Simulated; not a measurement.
# Magnetic couplings in AgCrO₂

AgCrO₂ (space group R3̄m, No. 166), a = 2.985 Å and c = 18.510 Å. The couplings belong to the antiferromagnetic state, computed with PBEsol+U (a plane-wave cutoff of 420 eV and 5 × 10 × 10 k-points for the magnetic cell of 8 atoms), with U = 3.5 eV on Cr d; the moments are 2.49 μB on Cr, counted near the atoms alone. They come from small turns of the moments, whose directions were held while everything else could respond. Energies follow E = −Σ J(ij) e(i)·e(j) over all i ≠ j (each pair enters twice) with unit vectors e; J > 0 favours parallel moments.

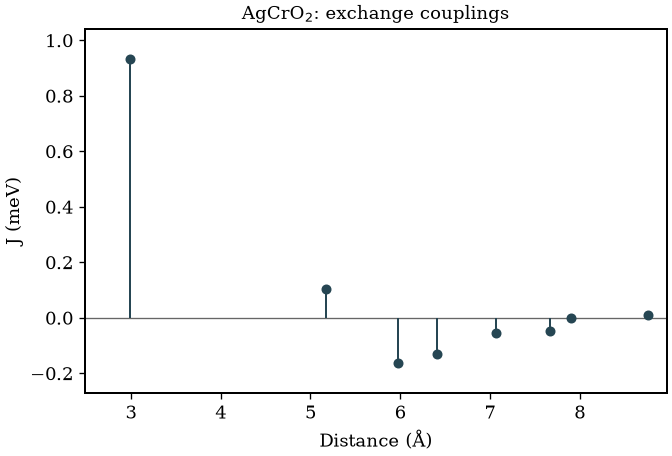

Pairs Cr–Cr at 2.98 Å (6 neighbours) have the strongest coupling: 0.93 meV, which favours parallel moments. The next strongest, −0.16 meV at 5.97 Å, favours antiparallel moments. No pair farther apart than 6.41 Å has more than a tenth of the largest coupling (pairs were taken out to 11.9 Å). Not all pairs are satisfied: 12 % of the summed |J| works against the order that the crystal takes in this run. As a check, the couplings were set against total energies of other collinear orders: the costliest of the three lies 8.42 meV a magnetic atom above this state in self-consistent runs, and 10.1 meV by the couplings. Whether the real crystal orders in this way isn't compared here.

The larger couplings, nearest first:

| pair | distance (Å) | neighbours | J (meV) |
| --- | --- | --- | --- |
| Cr–Cr | 2.98 | 6 | 0.93 |
| Cr–Cr | 5.17 | 6 | 0.10 |
| Cr–Cr | 5.97 | 6 | −0.16 |
| Cr–Cr | 6.41 | 6 | −0.13 |
| Cr–Cr | 7.07 | 6 | −0.05 |
| Cr–Cr | 7.67 | 12 | −0.05 |

Measured cost of the runs behind these results (PBEsol+U, spin-polarised, CrAgO2, cutoff 420 eV), all on 4 threads of Arm Neoverse V1, shared host:

| run | atoms | k-mesh | wall time |
| --- | --- | --- | --- |
| SCF | 4 | 10×10×10 | 7.1 s |
| SCF | 8 | 10×10×5 | 21 s |
| SCF | 8 | 10×5×10 | 23 s |
| SCF, exchange couplings and bands, from a saved state | 8 | 5×10×10 | 18 min |

Each time is that of one step. Some steps read the files of earlier runs, which need not all be listed here.
